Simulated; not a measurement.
# Structure of SnBr₄

SnBr₄, monoclinic, space group P2₁/c (No. 14), a = 10.606 Å, b = 7.138 Å, c = 10.734 Å and β = 102.4°. Cell and atoms were relaxed with r²SCAN.

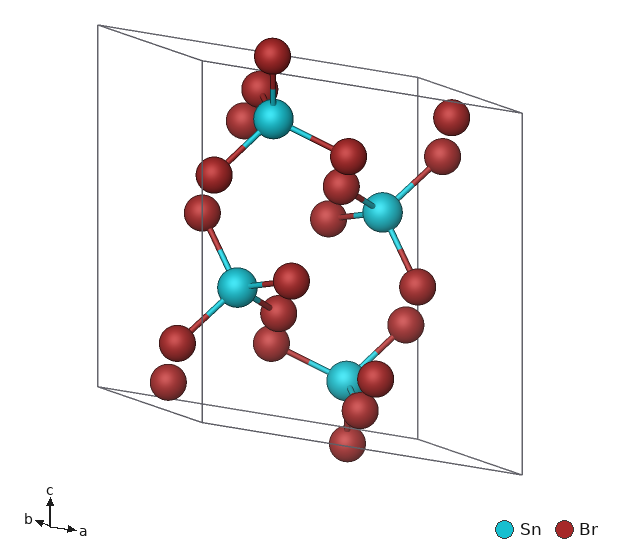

Thin lines mark the conventional cell. Atoms beyond the cell are drawn where they complete the neighbours of those inside.

## Exercises

1. By how many Br atoms is Sn surrounded, and in which shape?
2. And seen from Br: to which atoms is it bound?
3. Which formula do these two numbers give?

## Answers

1. Four Br, at the corners of a regular tetrahedron, 2.46 Å away.
2. To one Sn.
3. Each Sn has 4 bonds to Br and each Br has 1 to Sn, so there are 4/1 = 4 Br for each Sn: SnBr₄.

The structure is taken as given: this run doesn't tell whether it is the form that the compound takes at room conditions.

Run time: 2.1 min on 4 threads of Arm Neoverse V2, shared host (cell relaxation, r2SCAN, SnBr4, 20 atoms, k-mesh 3×4×3, cutoff 500 eV).
